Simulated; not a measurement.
# Magnons of MnS

MnS in the cubic space group Fm3̄m, with a = 5.209 Å. Magnons computed with PBEsol with a Hubbard term (U − J = 4.0 eV on Mn, a chosen value on which the result depends), from exchange couplings between the atomic moments.

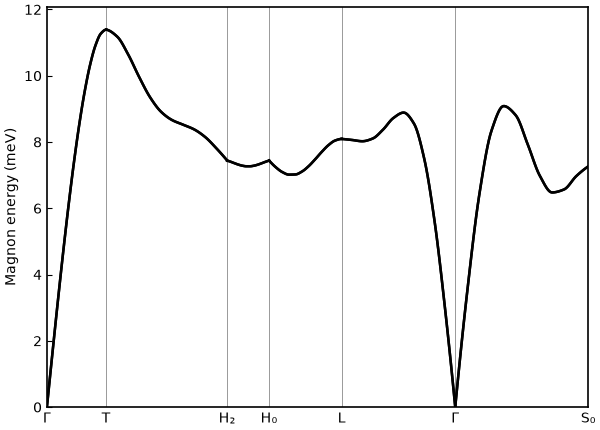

The order computed is antiferromagnetic, with moments of 4.41 μB on Mn. It is the lowest of the few orders that were tried for this material, which needn't be the order found in nature. Two branches, one for each magnetic atom of the cell and coinciding, reach up to 11.4 meV, at T. From Γ towards T the energy starts out roughly in proportion to the wavevector, as it should in an antiferromagnet. The path runs in the Brillouin zone of the magnetic cell, which is smaller than that of the crystal. Spin–orbit coupling, which would open a small gap at Γ, is left out.

Run time: 3.6 min on 4 threads of Arm Neoverse V1, shared host (SCF, exchange couplings and bands, from a saved state, PBEsol+U, spin-polarised, MnS, 4 atoms, k-mesh 10×10×5, cutoff 420 eV). The earlier runs whose files it reads are not counted.
